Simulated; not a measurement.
# AlSiP (singlet): one geometry, many settings at a displaced geometry (v1)

Aim: run AlSiP (singlet) at one geometry under a spread of methods and options, and see what each costs and gives.

Program: an electronic-structure code, Gaussian basis. Level of theory: the settings change from run to run. These are calculated values, not measurements.

31 further runs of the same task are left out: 22 that didn't finish, 9 set aside as unsound or not needed.

## (1) The geometry

The geometry is a PBE0/def2-TZVP stationary point (not a proven minimum) with its atoms shifted at random (size 0.040 Å).

3 atoms, charge 0, spin multiplicity 1.

Atoms are counted from 1 here; the program's logs count them from 0.

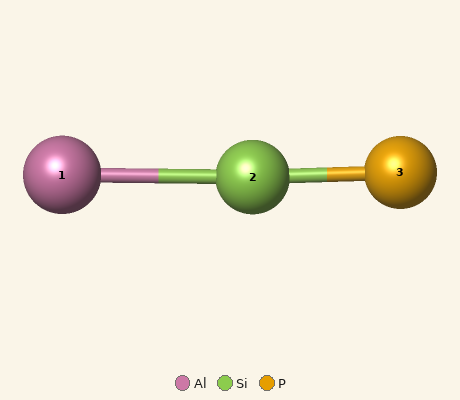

The geometry (aluminium pink, silicon green, phosphorus amber); atoms are numbered from 1 in the order of the file.

## (2) CCSDT on RHF/cc-pVDZ

File in.yaml:

```yaml
crystal:
  periodic: [false, false, false]
  atoms:
    - {symbol: Al, position_ang: [-0.015433, -0.009008, 2.405873]}
    - {symbol: Si, position_ang: [-0.016266, -0.025151, -0.193680]}
    - {symbol: P, position_ang: [0.031698, 0.034159, -2.212193]}
basis:
  gaussian: {orbitals: cc-pVDZ}
magnetization: {spin_polarized: false}
correlation: {method: ccsdt, electrons: valence}
output: {forces: true}
```

Launch:

```bash
> dft run in.yaml --threads 1 --pin off --events-out ev --progress --plain --max-ram 2393MiB
```

Output:

```text
Functional definition: HF
  name "HF"
  cite "Fock, Z. Phys. 61, 126 (1930) doi:10.1007/BF01340294"
  parent pbe
  exchange = exact_x
  correlation = 0
994 factors; integrals over basis functions are off by at most 1.8e-7 eV
mean field evaluation 1: about -23712.5941 eV, gradient 2.0e1 eV
mean field evaluation 2: about -23712.8230 eV, gradient 2.0e1 eV
mean field evaluation 4: about -23715.1336 eV, gradient 2.4e0 eV
mean field evaluation 8: about -23715.2007 eV, gradient 2.7e-1 eV
mean field evaluation 16: about -23712.5933 eV, gradient 2.0e1 eV
mean field evaluation 32: about -23709.5363 eV, gradient 5.1e-1 eV
mean field evaluation 64: about -23709.9336 eV, gradient 3.1e-1 eV
mean field evaluation 96: about -23714.1789 eV, gradient 1.1e1 eV
mean field evaluation 128: about -23705.2796 eV, gradient 6.6e0 eV
mean field evaluation 160: about -23695.8338 eV, gradient 2.5e1 eV
mean field evaluation 192: about -23697.1414 eV, gradient 3.1e1 eV
mean field evaluation 224: about -23709.9769 eV, gradient 4.8e-2 eV
mean field -23715.20146413 eV, -871.5175790659 hartree, gradient 4.2e-6 eV, S^2 0.000000; 2 other end points of the search recorded, 0 dependent functions left out; unrestricted orbitals would lower it
mean field evaluation 256: about -23715.7473 eV, gradient 3.5e-1 eV
determinant -23715.20146413 eV, -871.5175790659 hartree, with singles and doubles -23722.89815625 eV, -871.8004272845 hartree
determinant -23709.97555447 eV, -871.3255304281 hartree, with singles and doubles -23717.04419148 eV, -871.5852980471 hartree
15 core orbitals not correlated: weight in the atoms' cores, before any rotation towards them, 1.000 or more for the frozen orbitals, at most 0.000 for the correlated occupied ones
reference -23715.20146413 eV, -871.5175790659 hartree; 6, 6 occupied and 33, 33 virtual orbitals, 994 factors
second order -6.96467773 eV of doubles, -0.00000000 eV of singles
cycle   1  -7.15008331 eV  change   -1.9e-1 eV  update   1.7e-1
cycle   2  -7.72336993 eV  change   -5.7e-1 eV  update   1.2e-1
cycle   3  -8.20268864 eV  change   -4.8e-1 eV  update   5.1e-2
cycle   4  -8.24227299 eV  change   -4.0e-2 eV  update   2.5e-2
cycle   5  -8.22332960 eV  change    1.9e-2 eV  update   1.5e-2
cycle   6  -8.23170092 eV  change   -8.4e-3 eV  update   8.8e-3
cycle   7  -8.24794514 eV  change   -1.6e-2 eV  update   4.1e-3
cycle   8  -8.24865556 eV  change   -7.1e-4 eV  update   2.3e-3
cycle   9  -8.24724191 eV  change    1.4e-3 eV  update   9.9e-4
cycle  10  -8.24839421 eV  change   -1.2e-3 eV  update   4.5e-4
cycle  11  -8.24799696 eV  change    4.0e-4 eV  update   2.4e-4
cycle  12  -8.24783132 eV  change    1.7e-4 eV  update   1.0e-4
cycle  13  -8.24785953 eV  change   -2.8e-5 eV  update   4.7e-5
cycle  14  -8.24784775 eV  change    1.2e-5 eV  update   2.7e-5
cycle  15  -8.24782048 eV  change    2.7e-5 eV  update   1.0e-5
cycle  16  -8.24781857 eV  change    1.9e-6 eV  update   7.9e-6
cycle  17  -8.24781777 eV  change    8.1e-7 eV  update   4.7e-6
cycle  18  -8.24781431 eV  change    3.5e-6 eV  update   2.4e-6
cycle  19  -8.24781499 eV  change   -6.7e-7 eV  update   1.6e-6
cycle  20  -8.24781644 eV  change   -1.5e-6 eV  update   1.0e-6
the calculation of the forces begins
Total energy: -23723.44928057 eV, -871.8206807296 hartree
Atom 0 at    -0.015433    -0.009008     2.405873 Å, force     0.000365     0.000161    -0.066077 eV/Å
Atom 1 at    -0.016266    -0.025151    -0.193680 Å, force    -0.008914    -0.010851     0.404899 eV/Å
Atom 2 at     0.031698     0.034159    -2.212193 Å, force     0.008548     0.010691    -0.338822 eV/Å
Dipole moment:    -0.008264    -0.007400     0.839160 e Å
```

It took 100 s on 1 thread of Intel Xeon at 2.50GHz, shared host; peak memory 0.33 GiB.

From the report: correlation -8.2478 eV; T1 0.030; largest double amplitude 0.10.

## (3) CASSCF(4,6)/cc-pVDZ

Changes to in.yaml since step 2:

```diff
@@ -8,4 +8,5 @@
   gaussian: {orbitals: cc-pVDZ}
-magnetization: {spin_polarized: false}
-correlation: {method: ccsdt, electrons: valence}
-output: {forces: true}
+hamiltonian: {pseudopotentials: {relativity: scalar}}
+correlation: {active_space: {window: {electrons: 4, orbitals: 6}}}
+accuracy: high
+scf: {lower_state_search: full}
```

Same command.

Output:

```text
Functional definition: HF
  name "HF"
  cite "Fock, Z. Phys. 61, 126 (1930) doi:10.1007/BF01340294"
  parent pbe
  exchange = exact_x
  correlation = 0
1064 factors; integrals over basis functions are off by at most 3.5e-9 eV
mean field evaluation 1: about -23757.9428 eV, gradient 2.0e1 eV
mean field evaluation 2: about -23758.1800 eV, gradient 2.0e1 eV
mean field evaluation 4: about -23760.4921 eV, gradient 2.4e0 eV
mean field evaluation 8: about -23760.5593 eV, gradient 2.7e-1 eV
mean field evaluation 16: about -23760.5600 eV, gradient 1.3e-6 eV
mean field evaluation 32: about -23754.9057 eV, gradient 4.5e-1 eV
mean field evaluation 64: about -23755.3493 eV, gradient 1.2e-8 eV
mean field evaluation 96: about -23755.3493 eV, gradient 9.6e-7 eV
mean field evaluation 128: about -23755.0816 eV, gradient 1.5e0 eV
mean field -23760.56004806 eV, -873.1844762801 hartree, gradient 5.1e-8 eV, S^2 0.000000; 2 other end points of the search recorded, 0 dependent functions left out
reference -23760.56004806 eV, -873.1844762801 hartree; 21, 21 occupied and 33, 33 virtual orbitals, 1064 factors
state -23762.31996198 eV, -873.2491519237 hartree
Total energy: -23762.31996198 eV, -873.2491519237 hartree
Relativity: scalar
```

Run time: 67 s. Hardware: 1 thread of Intel Xeon at 2.50GHz, shared host.

From the report: 225 determinants; active occupations 1.88, 1.88, 0.11, 0.11, 0.01, 0.01.

## (4) HF/STO-3G

File in.yaml:

```yaml
crystal:
  periodic: [false, false, false]
  atoms:
    - {symbol: Al, position_ang: [-0.015433, -0.009008, 2.405873]}
    - {symbol: Si, position_ang: [-0.016266, -0.025151, -0.193680]}
    - {symbol: P, position_ang: [0.031698, 0.034159, -2.212193]}
basis:
  gaussian: {orbitals: STO-3G}
magnetization: {spin_polarized: true, initial_magnetization: 0}
hamiltonian: {xc: hf, pseudopotentials: {relativity: scalar}}
output: {forces: true, orbitals: {seedname: orbitals}}
```

The command is unchanged.

Output:

```text
Functional definition: HF
  name "HF"
  cite "Fock, Z. Phys. 61, 126 (1930) doi:10.1007/BF01340294"
  parent pbe
  exchange = exact_x
  correlation = 0
281 factors; integrals over basis functions are off by at most 3.3e-5 eV
mean field evaluation 1: about -23471.7016 eV, gradient 2.3e1 eV
mean field evaluation 2: about -23471.7127 eV, gradient 2.3e1 eV
mean field evaluation 4: about -23477.1047 eV, gradient 1.6e0 eV
mean field evaluation 8: about -23477.1622 eV, gradient 9.6e-3 eV
mean field evaluation 16: about -23477.2938 eV, gradient 8.2e-1 eV
mean field evaluation 32: about -23477.5698 eV, gradient 1.4e-4 eV
mean field evaluation 64: about -23477.5692 eV, gradient 9.6e-2 eV
mean field evaluation 96: about -23477.5697 eV, gradient 3.9e-2 eV
mean field evaluation 128: about -23477.5698 eV, gradient 8.4e-4 eV
mean field evaluation 160: about -23478.5019 eV, gradient 1.0e0 eV
mean field evaluation 192: about -23474.8502 eV, gradient 5.6e0 eV
mean field evaluation 224: about -23474.5147 eV, gradient 1.5e1 eV
mean field evaluation 256: about -23477.1622 eV, gradient 4.9e-4 eV
mean field -23478.61838934 eV, -862.8233114293 hartree, gradient 1.8e-5 eV, S^2 1.373627; 7 other end points of the search recorded, 0 dependent functions left out
the calculation of the forces begins
reference -23478.61838934 eV, -862.8233114293 hartree; 21, 21 occupied and 6, 6 virtual orbitals, 281 factors
Total energy: -23478.61838934 eV, -862.8233114293 hartree
Relativity: scalar
Atom 0 at    -0.015433    -0.009008     2.405873 Å, force     0.004142    -0.007779    -2.423333 eV/Å
Atom 1 at    -0.016266    -0.025151    -0.193680 Å, force     0.000899     0.012483     1.944632 eV/Å
Atom 2 at     0.031698     0.034159    -2.212193 Å, force    -0.005041    -0.004704     0.478701 eV/Å
Dipole moment:    -0.007916    -0.004184     1.310151 e Å
```

Run time: 23 s. Hardware: 1 thread of Intel Xeon at 2.50GHz, shared host.

From the report: ⟨S²⟩ of the determinant 1.374 (pure singlet: 0.00). The determinant is far from a pure spin state, so its energy mixes those of several spin states (harmless only where they are near-degenerate, as at dissociation).

## (5) NEVPT2(2,7)/def2-SVP

File in.yaml:

```yaml
crystal:
  periodic: [false, false, false]
  atoms:
    - {symbol: Al, position_ang: [-0.015433, -0.009008, 2.405873]}
    - {symbol: Si, position_ang: [-0.016266, -0.025151, -0.193680]}
    - {symbol: P, position_ang: [0.031698, 0.034159, -2.212193]}
basis:
  gaussian: {orbitals: def2-SVP}
correlation: {method: sc_nevpt2, electrons: valence, active_space: {window: {electrons: 2, orbitals: 7}, states: [{multiplicity: 1, weights: [1, 0.5, 1]}], root: 0}}
```

Same command.

Output:

```text
Functional definition: HF
  name "HF"
  cite "Fock, Z. Phys. 61, 126 (1930) doi:10.1007/BF01340294"
  parent pbe
  exchange = exact_x
  correlation = 0
774 factors; integrals over basis functions are off by at most 2.1e-7 eV
mean field evaluation 1: about -23705.0358 eV, gradient 2.0e1 eV
mean field evaluation 2: about -23705.0482 eV, gradient 2.0e1 eV
mean field evaluation 4: about -23707.3256 eV, gradient 2.4e0 eV
mean field evaluation 8: about -23707.3928 eV, gradient 8.4e-4 eV
mean field evaluation 16: about -23695.7160 eV, gradient 2.8e1 eV
mean field evaluation 32: about -23707.3928 eV, gradient 1.2e-2 eV
mean field evaluation 64: about -23702.6408 eV, gradient 3.6e0 eV
mean field -23707.39282148 eV, -871.2306167413 hartree, gradient 5.0e-6 eV, S^2 0.000000; 4 other end points of the search recorded, 0 dependent functions left out; unrestricted orbitals would lower it
reference -23707.39282148 eV, -871.2306167413 hartree; 21, 21 occupied and 33, 33 virtual orbitals, 774 factors
state -23707.87796886 eV, -871.2484455789 hartree
state -23705.85679361 eV, -871.1741687582 hartree
state -23704.77009823 eV, -871.1342334398 hartree
state -23707.87796886 eV, -871.2484455789 hartree; corrected -23713.90834457 eV, -871.4700577985 hartree
state -23705.85679361 eV, -871.1741687582 hartree; corrected -23711.52174859 eV, -871.3823520139 hartree
state -23704.77009823 eV, -871.1342334398 hartree; corrected -23710.88975599 eV, -871.3591267141 hartree
Total energy: -23713.90834457 eV, -871.4700577985 hartree
```

It took 66 s on 1 thread of Intel Xeon at 2.50GHz, shared host.

From the report: 29 determinants; active occupations (of the averaged states) 1.34, 0.40, 0.20, 0.05, 0.00, 0.00, 0.00.

## (6) HF/cc-pVDZ

File in.yaml:

```yaml
crystal:
  periodic: [false, false, false]
  atoms:
    - {symbol: Al, position_ang: [-0.015433, -0.009008, 2.405873]}
    - {symbol: Si, position_ang: [-0.016266, -0.025151, -0.193680]}
    - {symbol: P, position_ang: [0.031698, 0.034159, -2.212193]}
basis:
  gaussian: {orbitals: cc-pVDZ}
magnetization: {spin_polarized: true, initial_magnetization: 0}
hamiltonian: {xc: hf}
scf: {lower_state_search: light}
output: {forces: true, orbitals: {seedname: orbitals}}
```

Launched as before.

Output:

```text
Functional definition: HF
  name "HF"
  cite "Fock, Z. Phys. 61, 126 (1930) doi:10.1007/BF01340294"
  parent pbe
  exchange = exact_x
  correlation = 0
559 factors; integrals over basis functions are off by at most 7.9e-4 eV
mean field evaluation 1: about -23712.5953 eV, gradient 1.4e1 eV
mean field evaluation 2: about -23712.8228 eV, gradient 1.4e1 eV
mean field evaluation 4: about -23715.1336 eV, gradient 1.7e0 eV
mean field evaluation 8: about -23715.2007 eV, gradient 1.9e-1 eV
mean field evaluation 16: about -23715.3421 eV, gradient 9.2e-1 eV
mean field evaluation 32: about -23715.7501 eV, gradient 1.1e-2 eV
mean field evaluation 64: about -23715.3217 eV, gradient 2.2e-2 eV
mean field evaluation 96: about -23715.1374 eV, gradient 3.6e0 eV
mean field evaluation 128: about -23715.7188 eV, gradient 3.3e-1 eV
mean field evaluation 160: about -23715.7465 eV, gradient 1.1e-1 eV
mean field evaluation 192: about -23714.1143 eV, gradient 5.2e0 eV
mean field evaluation 224: about -23714.0045 eV, gradient 7.3e-1 eV
mean field evaluation 256: about -23713.9959 eV, gradient 4.6e0 eV
mean field evaluation 288: about -23713.9878 eV, gradient 4.3e-1 eV
mean field evaluation 320: about -23715.1807 eV, gradient 1.2e0 eV
mean field evaluation 352: about -23706.0333 eV, gradient 1.8e1 eV
mean field evaluation 384: about -23710.6890 eV, gradient 6.9e0 eV
mean field -23715.75018665 eV, -871.5377442467 hartree, gradient 9.9e-7 eV, S^2 1.127633; 8 other end points of the search recorded, 0 dependent functions left out
the calculation of the forces begins
reference -23715.75018665 eV, -871.5377442467 hartree; 21, 21 occupied and 33, 33 virtual orbitals, 559 factors
Total energy: -23715.75018665 eV, -871.5377442467 hartree
Atom 0 at    -0.015433    -0.009008     2.405873 Å, force     0.006614     0.008713    -0.185117 eV/Å
Atom 1 at    -0.016266    -0.025151    -0.193680 Å, force    -0.048781    -0.062930     1.597993 eV/Å
Atom 2 at     0.031698     0.034159    -2.212193 Å, force     0.042167     0.054217    -1.412876 eV/Å
Dipole moment:    -0.004867    -0.002533     0.812401 e Å
```

Wall time 44 s (1 thread of Intel Xeon at 2.50GHz, shared host).

From the report: ⟨S²⟩ of the determinant 1.128 (pure singlet: 0.00). The determinant is far from a pure spin state, so its energy mixes those of several spin states (harmless only where they are near-degenerate, as at dissociation).

## (7) The runs in one table

| level | correlated | functions | energy (eV) | time |
| --- | --- | --- | --- | --- |
| CCSDT on RHF/cc-pVDZ | valence | 54 | -23723.4493 | 100 s |
| CASSCF(4,6)/cc-pVDZ (relativity set) |  | 54 | -23762.3200 | 67 s |
| HF/STO-3G (relativity set) |  | 27 | -23478.6184 | 23 s |
| NEVPT2(2,7)/def2-SVP (lowest root of an average) | valence | 54 | -23713.9083 | 66 s |
| HF/cc-pVDZ |  | 54 | -23715.7502 | 44 s |

## (8) What came out

| quantity | value |
| --- | --- |
| runs | 5 |
| quickest | HF/STO-3G (relativity set), 23 s |
| slowest | CCSDT on RHF/cc-pVDZ, 100 s |

What this shows: Total energies in different bases, with other cores or another treatment of relativity can't be set against each other. CCSDT on RHF/cc-pVDZ took 4 times as long as HF/STO-3G (relativity set); the jobs differ in more than the method.
